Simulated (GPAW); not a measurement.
PbI2 (P-3m1), treated twice.

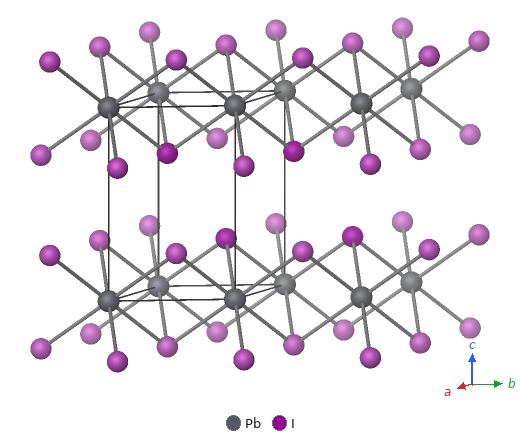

The structure (lead dark grey, iodine purple). 1×2×1 cells are drawn. Some periodic images of atoms are drawn too.

```
Pb I
1.0
     4.55500    0.00000    0.00000
    -2.27750    3.94475    0.00000
     0.00000    0.00000    6.97700
Pb I
1 2
Direct
  0.00000 0.00000 0.00000
  0.33333 0.66667 0.26500
  0.66667 0.33333 0.73500
```

The cell and positions come from the Crystallography Open Database and are kept as given unless a step says otherwise. Spin-orbit coupling is left out unless a run names it.

The first (GPAW, G0W0 on PBE, PAW, 3×3×4 mesh, 284 bands, screening to 100 eV, Godby-Needs plasmon pole) moved the gap on the mesh from 2.20 eV to 3.05 eV.

**Question.** What gap does the second give (GPAW, G0W0 with rALDA vertex on PBE, PAW, 3×3×4 mesh, 132 bands, screening to 60 eV, Godby-Needs plasmon pole)?

3.05 eV, that is −0.0001 eV from the first. 

These stock PAW sets were not made for GW; the filled d or f shell of I lies in the frozen core, which bears on start and correction.

In the G0W0 with rALDA vertex run levels were corrected at 2 k points alone, so a gap called «on the mesh» is the least over those, and an edge elsewhere would be missed.

Measured cost of this study's runs, whether or not they are used above (GPAW, PBE, PbI2, 3 atoms, k-mesh 3×3×4, cutoff 450 eV), all on 4 MPI ranks of Arm Neoverse V2, shared host:

| run | bands | screening cutoff | frequencies | wall time |
| --- | --- | --- | --- | --- |
| states at fixed density | 294 | – | – | 56 s |
| GW | 284 | 100 eV | plasmon pole | 12 min |
| GW | 132 | 60 eV | plasmon pole | 2.6 min |

Each time is that of one step. Some steps read the files of earlier runs, which need not all be listed here.

[Paths, hosts, dates, memory and timing lines, banners, echoed tables and standing remarks are left out of the program output.]

[Logs are printed without paths, hosts, clocks, repeated set-up lines and the standing remarks that a program may print on its own settings, such as how far it seeks lower states.]

[Runs of the session that timed out or met a known fault of the program may be left out.]

[Hosts, paths, dates, database ids (printed as entryN), source tags and the programs' standing remarks are cut or masked in the printed files.]
